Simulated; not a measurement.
# Dielectric-response calculation of Li2MnO3

System: Li2MnO3 (12 atoms in the cell).
Method: DFT PBE+U, scalar-relativistic, plane waves, PAW, Ueff = 3.9 eV on Mn d, spin-polarised.

The structure derives from an entry of the Crystallography Open Database. Figures and captions count atoms from 1; the log counts them from 0 in places.

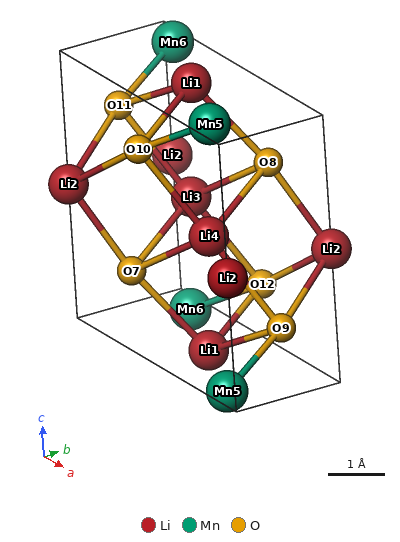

The input geometry (ball-and-stick view of the cell of the calculation, seen slightly off an axis; atoms are numbered from 1 in the order of the input). Near neighbours in the crystal (not all of them lie inside the picture): Li has 6 O at 2.00 to 2.14 Å; Mn has 6 O at 1.91 to 1.93 Å; O has 4 Li at 2.00 to 2.14 Å and 2 Mn at 1.91 to 1.93 Å.

## Key numbers

| quantity | value |
| --- | --- |
| outcome | converged |
| space group (tolerance 0.01 Å) | C2/m (12) |
| electrons treated | 78 |
| free energy | −12025.0135 eV |
| Fermi energy | 8.590 eV |
| gap on the k-point mesh | 2.05 eV |
| net moment of the cell | 6.00 μB |
| integrated absolute moment | 6.86 μB |
| largest force (length of the vector) | 0.010 eV/Å |
| ε∞ (xx, yy, zz) | 6.27, 6.14, 4.18 |
| Born charges (mean of the diagonal) | Mn5, Mn6 (3.45 e); O7, O8 (−2.01 e); O9, O10, O11, O12 (−1.95 e); Li2, Li3, Li4 (1.31 e); Li1 (1.02 e) |
| hardware | 8 threads of Arm Neoverse V1, 24 GiB of memory available, shared host |
| wall time | 3.2 min (CPU time 24 min) |
| peak memory | 3.8 GiB |

The program warns: the state was not tested for a lower one.

## Input file
```yaml
crystal:
  lattice:
    - [2.4664641627, -4.2651587117, 0.0013002512]
    - [2.4664641627, 4.2651587117, 0.0013002512]
    - [-1.665732995, 0.0, 4.6981613863]
  atoms:
    - { symbol: Li, position: [0.5, 0.5, 0.0] }
    - { symbol: Li, position: [0.0, 0.0, 0.5] }
    - { symbol: Li, position: [0.338939398, 0.661060602, 0.5] }
    - { symbol: Li, position: [0.661060602, 0.338939398, 0.5] }
    - { symbol: Mn, position: [0.8329141469, 0.1670858531, 0.0], spin: 2.97 }
    - { symbol: Mn, position: [0.1670858531, 0.8329141469, 0.0], spin: 2.97 }
    - { symbol: O, position: [0.2220119027, 0.2220119027, 0.2302933438] }
    - { symbol: O, position: [0.7779880973, 0.7779880973, 0.7697066562] }
    - { symbol: O, position: [0.9314255063, 0.5762106338, 0.2270105682] }
    - { symbol: O, position: [0.4237893662, 0.0685744937, 0.7729894318] }
    - { symbol: O, position: [0.0685744937, 0.4237893662, 0.7729894318] }
    - { symbol: O, position: [0.5762106338, 0.9314255063, 0.2270105682] }
basis:
  ecutwfc: 420
  ecutrho_ratio: 4
kpoints:
  mp_grid: { grid: [6, 6, 6] }
hamiltonian:
  xc: pbe
  hubbard: { sites: [{ species: Mn, l: d, u_eff: 3.9 }] }
scf:
  occupations: { method: gaussian, width: 0.05 }
  lower_state_search: "off"
output:
  forces: true
  stress: false
  eigenvalues: true
  populations: true
  hubbard: { sites: [{ species: Mn, l: d }] }
magnetization:
  spin_polarized: true
dielectric:
  field_mesh: kpoints
checkpoint:
  read: start.run
  write: ck
  compress: false
  write_wavefunctions: false
  write_every: 100000
```

Command:
```bash
dft run input.yaml --threads 8 --pin off --max-ram 22528MiB --backend cpu --events-out ev --progress --plain --runs-dir out
```

## Output
```
Warning: checkpoint.read: spin seed differs: saved 73428c426402…, current dc52e6de62cd…; the loaded state replaces the seed-built initial guess (but the starting_ns of a DFT+U solve that opens without the state's occupation matrices), so the run may converge into the producing seed's basin, or, where the symmetry group that follows from this deck's starting moments and starting_ns does not hold the saved magnetisation, lose that magnetisation at its first build. Where atoms have moved since the state was saved, this difference can also decide whether moments are moved with them. A self-consistent run of this deck without the state starts from its starting moments and, under a DFT+U term, its starting_ns
Li: projections on atomic orbitals take those of the free atom 1s2 2s1, of charge +0.00 (hamiltonian.pseudopotentials.projection_atoms); the dataset's partial waves leave at most 8.9e-11 of an orbital's norm unspanned inside its sphere
Mn: projections on atomic orbitals take those of the free atom [Ne] 3s2 3p6 3d5 4s2, of charge +0.00 (hamiltonian.pseudopotentials.projection_atoms); the dataset's partial waves leave at most 9.0e-7 of an orbital's norm unspanned inside its sphere
O: projections on atomic orbitals take those of the free atom [He] 2s2 2p4, of charge +0.00 (hamiltonian.pseudopotentials.projection_atoms); the dataset's partial waves leave at most 1.9e-8 of an orbital's norm unspanned inside its sphere
Engine: dft, aarch64-unknown-linux-gnu
Pseudopotentials: kind: paw
Pseudopotential: Li, paw, valence charge 3, recommended cutoff 420 eV (normal), Li.paw
Pseudopotential: Mn, paw, valence charge 15, recommended cutoff 420 eV (normal), Mn.paw
Pseudopotential: O, paw, valence charge 6, recommended cutoff 420 eV (normal), O.paw
Functional definition: PBE
  parameter kappa = 0.804
  parameter beta = 0.06672455060314922
  exchange = pbe_x(kappa = kappa, mu = beta*pi^2/3)
  correlation = pbe_c(beta = beta)
Crystal: 12 atoms, lattice volume = 98.866 Å³
Basis set: ecut = 420 eV, 1945 PW (Γ), exchange–correlation on 72×72×72 points (8 copies of the dense FFT grid, shifted against one another)
Bands: 54, of which v1, the nominal top of the filled ones, is band 39 counted from 1 (38 counted from 0)
Symmetry: 4 space group operations
k-points: 112 of 216 (irreducible under 1 space group operation, time reversal used)
Non-local potential: Li, projectors of the file, l = 0: 3, l = 1: 2, l = 2: 1
Non-local potential: Mn, projectors of the file, l = 0: 3, l = 1: 2, l = 2: 3, l = 3: 1
Non-local potential: O, projectors of the file, l = 0: 2, l = 1: 2, l = 2: 1
PAW form: soft (Blöchl's): semilocal exchange-correlation on the pseudo side does not see the compensation charge
PAW one-centre angular grid: Li, 110 points (default); XC on 64 Gauss nodes
PAW one-centre angular grid: Mn, 590 points (default); XC on 64 Gauss nodes
PAW one-centre angular grid: O, 110 points (default); XC on 64 Gauss nodes
Initial density: read from a saved state, or passed on in memory by an earlier SCF of this step, an earlier step, the calling program or the single point that the run made first
Starting moments: Σ|m| = 5.94 μB on 2 of 12 sites; this step starts from the density that it was given
Initial wavefunctions: pseudopotential atomic-orbital guess
Functional: x = pbe(κ = 0.804, μ = 0.2195149727645171), c = pbe(β = 0.06672455060314922)
iter 1 solved again at ethr=9.09e-8 eV; its pass at ethr=3.10e-3 eV (dr2=7.09e-5 eV) is discarded
SCF iter   1: F=—  HF=-12025.013532 eV  |F-HF|=—  |Δ(HF+E_count)|=         —  Δρ=3.17e-7 (↑3.17e-7 ↓2.93e-7)  dr2=1.97e-10  dr2_m=2.76e-11  M=6.000 μB ∫|m|=6.838 μB  β_m=0.30  ethr=9.09e-8  ⟨swp⟩=3.0  Hψ=77623  notcnv=0
eigensolver tolerance schedule: the retry pair's looser diagonalisation over-reported the residual by 359765.91 of it (diagonalisation noise at an unbounded share of the residual, at the tolerance the schedule requests for it); recorded, not acted on — ethr = c·dr2/N_el stays at c = 1.0e-1
preconditioner: auto → Resta (q_TF=auto, 2.623 Å⁻¹)  ε∞=4.9  [insulator: Δε(μ)=2.048 eV  Ē_g=13.867 eV  σ=0.050 eV  W_gap=1.00  n_scr=26 (ndim 8)  ℏωp=27.4 eV  f_vac=0.000  D(μ)=0.00/eV (n_scr^D=0)  ε∞_Penn≈4.9]
spin=Collinear: Resta preconditioning applied to the charge; magnetization (m = ρ↑ − ρ↓) channel mixes plain (no charge-response kernel on spin).
SCF iter   2: F=—  HF=-12025.013530 eV  |F-HF|=—  |Δ(HF+E_count)|=   2.01e-6  Δρ=2.86e-7 (↑2.86e-7 ↓2.12e-7)  dr2=1.34e-10  dr2_m=2.42e-11  M=6.000 μB ∫|m|=6.838 μB  β_m=0.65  ethr=1.00e-12  ⟨swp⟩=3.0  Hψ=27957  notcnv=0
SCF iter   3: F=-12025.013530 eV  HF=-12025.013530 eV  |F-HF|=2.55e-11  |Δ(HF+E_count)|=  1.26e-10  Δρ=1.80e-7 (↑1.34e-7 ↓1.80e-7)  dr2=8.47e-11  dr2_m=5.23e-12  M=6.000 μB ∫|m|=6.838 μB  ethr=1.00e-12  ⟨swp⟩=5.9  Hψ=38036  notcnv=0
SCF 1 converged in 3 iterations: F = -12025.013530 eV  dr2 = 8.47e-11
  greatest PAW one-centre occupation: 1.000 electrons in one spin orbital (limit 2), on the Mn atom at site 5 (counted from 0), in its partial waves of l = 0
NSCF: frozen V_eff on 3 k-points
DFPT response loops at Γ: preconditioner auto → Resta (q_TF=auto, 2.623 Å⁻¹)  ε∞=5.4 (no band partly filled); β = 1.00, the filter's whole step (`scf.mixing.beta` (0.30) is not read by the response loops at its default; to damp them type it under 1.00, their step now; it binds the ground state too); Broyden in place of MSR1
SCF converged after 3 iterations
Magnetization: 6.0000 μB (42.0000 up, 36.0000 down)
Absolute magnetization: 6.8645 μB (∫|ρ↑−ρ↓|, with the PAW one-centre terms)
Spin contamination: 0.1919 ħ² per cell (⟨S²⟩ above its minimum at these occupations)
Per-site moments (μB) at R_I (Å): [(0.004766850230740934, 0.8451739841209046), (0.0002524517013579577, 0.8239063635408848), (0.0001750858805702805, 0.8370430818933955), (0.0001750858805701729, 0.8370430818933955), (2.6957729372283925, 0.7889201050369499), (2.695772937228393, 0.7889201050369499), (-0.03378951254195128, 0.7944950969666938), (-0.03378951254195142, 0.7944950969666938), (-0.03707468325572486, 0.78892010503695), (-0.03707468325572454, 0.7889201050369499), (-0.037074683255724716, 0.7889201050369499), (-0.03707468325572498, 0.78892010503695)]
Free energy (F): -12025.013530 eV
Harris-Foulkes:  -12025.013530 eV  (|F-HF|=2.55e-11)
Internal energy: -12025.013530 eV  (E = F + TS)
E sigma→0 (E₀):  -12025.013530 eV
Fermi energy:    8.590018 eV
--- Per-component energies (eV) ---
  E_band       = -967.225283
  E_kinetic    = 1746.489110
  E_local      = -7450.138303  (includes V_loc(G=0)·N_el)
  E_nonlocal   = 630.418160
  E_hartree    = 2937.899117
  E_xc         = -718.299325
  E_vxc        = -918.355850  (∫ρ·V_xc dr)
  E_hubbard    = 4.902889  (on-site DFT+U / exact-exchange correction)
  E_vhub       = -9.860884  (the Hubbard potential's part of the band-sum identity)
  E_paw        = -3622.216612  (= ΣΔE_a)
  E_vpaw       = -841.590990  (= ΣTr[D̂ρ^β])
  E_aug_tail   = 0.014712  (compensation charges beyond the density's cutoff)
  E_ewald      = -5554.083277
  E_smearing   = -0.000000  (= −TS)
  E_closure    = -0.000000  (closes the sum)
  Σ components = -12025.013530   (vs F -12025.013530, Δ=0.00e0)
--- Forces (eV/Å), atoms counted from 1 ---
  atom   1  Li     0.00000000    -0.00000000     0.00000000
  atom   2  Li     0.00000000    -0.00000000     0.00000000
  atom   3  Li     0.00000000    -0.00963113     0.00000000
  atom   4  Li    -0.00000000     0.00963113     0.00000000
  atom   5  Mn     0.00000000     0.00677857     0.00000000
  atom   6  Mn    -0.00000000    -0.00677857     0.00000000
  atom   7  O      0.00037091     0.00000000     0.00462191
  atom   8  O     -0.00037091    -0.00000000    -0.00462191
  atom   9  O     -0.00138963     0.00055527    -0.00482858
  atom  10  O      0.00138963     0.00055527     0.00482858
  atom  11  O      0.00138963    -0.00055527     0.00482858
  atom  12  O     -0.00138963    -0.00055527    -0.00482858
  max |Σ_I F_I| component: 1.73e-18 eV/Å
--- Band table (eV; the first three rows and the last of 224) ---
  k-point 0 ↑: bands = ["-73.7362", "-73.7223", "-42.4570", "-42.4567", "-42.4122", "-42.3907", "-42.3846", "-42.3813", "-35.2837", "-35.2500", "-35.2311", "-34.8803", "-10.4574", "-8.9745", "-8.9106", "-8.8913", "-8.8638", "-8.8547", "1.1916", "1.6941", "1.6950", "2.1553", "2.1744", "2.2315", "3.1556", "3.2038", "3.9722", "4.1108", "4.3939", "4.4244", "4.7967", "5.5803", "5.6047", "5.7280", "6.2591", "6.3010", "6.4053", "6.8431", "6.9300", "7.2209", "7.3517", "7.3706", "10.0331", "10.0562", "10.5331", "10.5446", "15.3012", "16.6193", "19.0681", "19.3949", "19.4653", "19.5586", "21.2455", "21.4889"]
  k-point 1 ↑: bands = ["-73.7361", "-73.7223", "-42.4570", "-42.4567", "-42.4122", "-42.3907", "-42.3846", "-42.3813", "-35.2833", "-35.2499", "-35.2312", "-34.8804", "-10.4196", "-9.0185", "-8.9101", "-8.9092", "-8.8607", "-8.8559", "1.3142", "1.6931", "1.7002", "2.0691", "2.1688", "2.3350", "3.1672", "3.2195", "3.9234", "3.9295", "4.5524", "4.6401", "4.7823", "5.2557", "5.6592", "5.9060", "6.1543", "6.3012", "6.3581", "6.8725", "6.9045", "7.0852", "7.3329", "7.3527", "10.0431", "10.0438", "10.5450", "10.5529", "15.5503", "16.7283", "19.1483", "19.3231", "19.4172", "19.5802", "21.2760", "21.4761"]
  k-point 2 ↑: bands = ["-73.7361", "-73.7223", "-42.4569", "-42.4567", "-42.4123", "-42.3907", "-42.3846", "-42.3813", "-35.2826", "-35.2496", "-35.2314", "-34.8806", "-10.3339", "-9.1384", "-8.9186", "-8.9069", "-8.8608", "-8.8581", "1.5775", "1.6862", "1.7113", "2.0696", "2.1594", "2.3345", "3.1889", "3.2206", "3.9305", "3.9374", "4.6536", "4.6564", "4.7760", "5.2438", "5.6576", "5.8269", "5.9162", "6.3050", "6.3332", "6.8067", "6.8757", "6.9792", "7.2967", "7.3156", "10.0344", "10.0458", "10.5498", "10.5873", "16.1056", "16.9441", "19.1067", "19.3410", "19.3898", "19.5639", "21.3367", "21.5512"]
  k-point 111 ↓: bands = ["-70.2604", "-70.2548", "-39.0979", "-39.0642", "-39.0227", "-39.0043", "-38.9948", "-38.9939", "-35.2608", "-35.2603", "-35.2329", "-34.8704", "-9.7524", "-9.4032", "-9.1037", "-9.0231", "-8.9733", "-8.8767", "2.8865", "3.1442", "3.6325", "3.6912", "3.9339", "4.0269", "4.3615", "4.5575", "4.9912", "5.2328", "5.3740", "5.6974", "5.7671", "6.2595", "6.2699", "6.4517", "6.8563", "6.9782", "10.8601", "10.8667", "11.0827", "11.2501", "11.4977", "11.5876", "11.6992", "11.9680", "12.1333", "12.3172", "18.1489", "18.7323", "18.7331", "18.8706", "19.5208", "19.6712", "21.6091", "21.6673"]
Occupation matrices written to [file]
--- Dielectric response (ions clamped): 3 representative field directions + reference, on 112 of 216 k-points (Σ response iterations 32) ---
  k mesh reduced under 1 symmetry operation, with k and −k counted as one. Each operation leaves every solved perturbation unchanged. A smaller set is not considered because the run solves the response to a homogeneous field
  ε∞ (high-frequency dielectric tensor):
        6.270133    -0.000000    -0.011495
       -0.000000     6.137504     0.000000
       -0.011496    -0.000000     4.182664
  Born effective charges Z* (e; rows j = field, columns β = displacement):
    site 0:
         1.30981   -0.00000    0.01763
        -0.00000    1.32462    0.00000
        -0.01044   -0.00000    0.42148
    site 1:
         0.74449   -0.00000    0.14728
         0.00000    1.48526    0.00000
         0.04083   -0.00000    1.68589
    site 2:
         1.30617    0.00000   -0.05621
         0.00000    0.92599    0.00000
        -0.01225   -0.00000    1.68398
    site 3:
         1.30617    0.00000   -0.05621
         0.00000    0.92599    0.00000
        -0.01225   -0.00000    1.68398
    site 4:
         4.38291    0.00000   -0.00235
         0.00000    4.27685    0.00000
         0.00936   -0.00000    1.68400
    site 5:
         4.38291    0.00000   -0.00235
         0.00000    4.27685    0.00000
         0.00936   -0.00000    1.68400
    site 6:
        -1.50342   -0.00000   -0.59560
         0.00000   -2.99371    0.00000
        -0.39550   -0.00000   -1.52810
    site 7:
        -1.50342   -0.00000   -0.59560
        -0.00000   -2.99371    0.00000
        -0.39550   -0.00000   -1.52810
    site 8:
        -2.60641   -0.69414    0.28585
        -0.59539   -1.80704   -0.47934
         0.19160   -0.33628   -1.44678
    site 9:
        -2.60641    0.69414    0.28585
         0.59539   -1.80704    0.47934
         0.19160    0.33628   -1.44678
    site 10:
        -2.60641   -0.69414    0.28585
        -0.59539   -1.80704   -0.47934
         0.19160   -0.33628   -1.44678
    site 11:
        -2.60641    0.69414    0.28585
         0.59539   -1.80704    0.47934
         0.19160    0.33628   -1.44678
  Z* charge neutrality: 4.121e-5 e pre-enforcement
  k-mesh period / interband length: 29.6 Å / 1.44 Å = 20.56 at k = (0.1667, -0.3333, 0.1667) (spin ↑), direct gap 2.520 eV — 14 or more, which is no proof of convergence
--- Löwdin populations: 12 sites ---
  site symbol       q [e]    m [muB]
     0     Li      2.2802     0.0113
     1     Li      2.2683     0.0054
     2     Li      2.2676     0.0055
     3     Li      2.2676     0.0055
     4     Mn     13.5800     3.0577
     5     Mn     13.5800     3.0577
     6      O      6.8966    -0.0278
     7      O      6.8966    -0.0278
     8      O      6.8744    -0.0316
     9      O      6.8744    -0.0316
    10      O      6.8744    -0.0316
    11      O      6.8744    -0.0316
  spilling = 0.005966 (of n_electrons = 78.000000)
--- Occupation matrices: 2 shells (run DFT+U table (all-electron-ortho-atomic); ε = 2.18e-4) ---
  Mn4 d_3D: site group C2 (2)
  Mn4 d_3D up     Tr n = 4.0488  λ = 0.529 0.531 0.996 0.996 0.996  [yz 0.66 (Eg 1.00) B(1.00) | xz 0.65 (Eg 1.00) A(1.00) | z2 0.93 (T2g 1.00) A(1.00) | 2× xy 0.33 (T2g 1.00) A(0.50)]
  Mn4 d_3D dn     Tr n = 0.9940  λ = 0.113 0.120 0.121 0.319 0.321  [z2 1.00 (T2g 1.00) A(1.00) | xy 0.66 (T2g 1.00) B(1.00) | x2-y2 0.65 (T2g 1.00) A(1.00) | yz 0.66 (Eg 1.00) B(1.00) | xz 0.66 (Eg 1.00) A(1.00)]
  Mn5 d_3D: site group C2 (2)
  Mn5 d_3D up     Tr n = 4.0488  λ = 0.529 0.531 0.996 0.996 0.996  [yz 0.66 (Eg 1.00) B(1.00) | xz 0.65 (Eg 1.00) A(1.00) | z2 0.93 (T2g 1.00) A(1.00) | 2× xy 0.33 (T2g 1.00) A(0.50)]
  Mn5 d_3D dn     Tr n = 0.9940  λ = 0.113 0.120 0.121 0.319 0.321  [z2 1.00 (T2g 1.00) A(1.00) | xy 0.66 (T2g 1.00) B(1.00) | x2-y2 0.65 (T2g 1.00) A(1.00) | yz 0.66 (Eg 1.00) B(1.00) | xz 0.66 (Eg 1.00) A(1.00)]
  Tr n, λ and their labels are of the run-group-symmetrised matrices; stabiliser: 4 of 8 elements of G0×{1,Θ} (closed), max defect 1.5e-15 at τ = 4.6e-5
```

## File populations.tsv
```
# site	symbol	l	j	q_up	q_dn
# orbitals = lowdin
# n_electrons = 78.000000
# spilling = 0.005966
# projection_atom_Li: 1s2 2s1
# projection_atom_Mn: [Ne] 3s2 3p6 3d5 4s2
# projection_atom_O: [He] 2s2 2p4
0	Li	0_1S	-	0.976681	0.976315
0	Li	0_2S	-	0.169077	0.158104
1	Li	0_1S	-	0.974891	0.974849
1	Li	0_2S	-	0.161980	0.156589
2	Li	0_1S	-	0.974786	0.974759
2	Li	0_2S	-	0.161785	0.156307
3	Li	0_1S	-	0.974786	0.974759
3	Li	0_2S	-	0.161785	0.156307
4	Mn	0_3S	-	0.998403	0.998507
4	Mn	0_4S	-	0.218105	0.194452
4	Mn	1_3P	-	2.997332	2.997454
4	Mn	2_3D	-	4.104972	1.070738
5	Mn	0_3S	-	0.998403	0.998507
5	Mn	0_4S	-	0.218105	0.194452
5	Mn	1_3P	-	2.997332	2.997454
5	Mn	2_3D	-	4.104972	1.070738
6	O	0_2S	-	0.900746	0.897317
6	O	1_2P	-	2.533689	2.564898
7	O	0_2S	-	0.900746	0.897317
7	O	1_2P	-	2.533689	2.564898
8	O	0_2S	-	0.902096	0.898276
8	O	1_2P	-	2.519335	2.554709
9	O	0_2S	-	0.902096	0.898276
9	O	1_2P	-	2.519335	2.554709
10	O	0_2S	-	0.902096	0.898276
10	O	1_2P	-	2.519335	2.554709
11	O	0_2S	-	0.902096	0.898276
11	O	1_2P	-	2.519335	2.554709
```

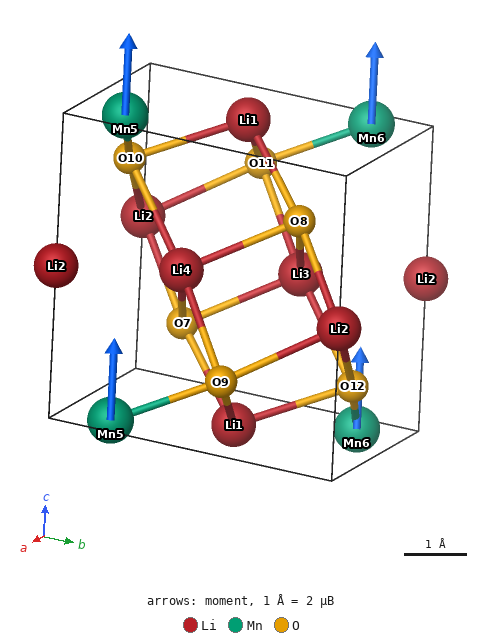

Magnetic moments of the sites as blue arrows (ball-and-stick view of the cell of the calculation, seen slightly off an axis; atoms are numbered from 1 in the order of the input); small moments hardly show. The run is collinear, so the axis drawn is arbitrary. Site moments: Mn5, Mn6 (2.70 μB). They are counted near the atoms and needn't add up to the moment of the cell.

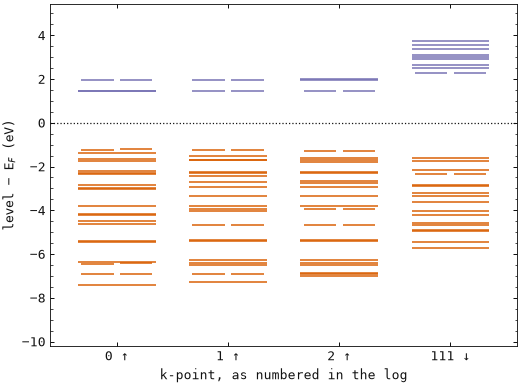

Kohn–Sham levels near the Fermi level (dotted) at the few k-points that the log prints; levels within 0.02 eV of each other stand side by side. Among these points the highest filled and lowest empty levels are 2.66 eV apart; the gap on the full mesh, 2.05 eV, has an edge at a point that isn't printed.
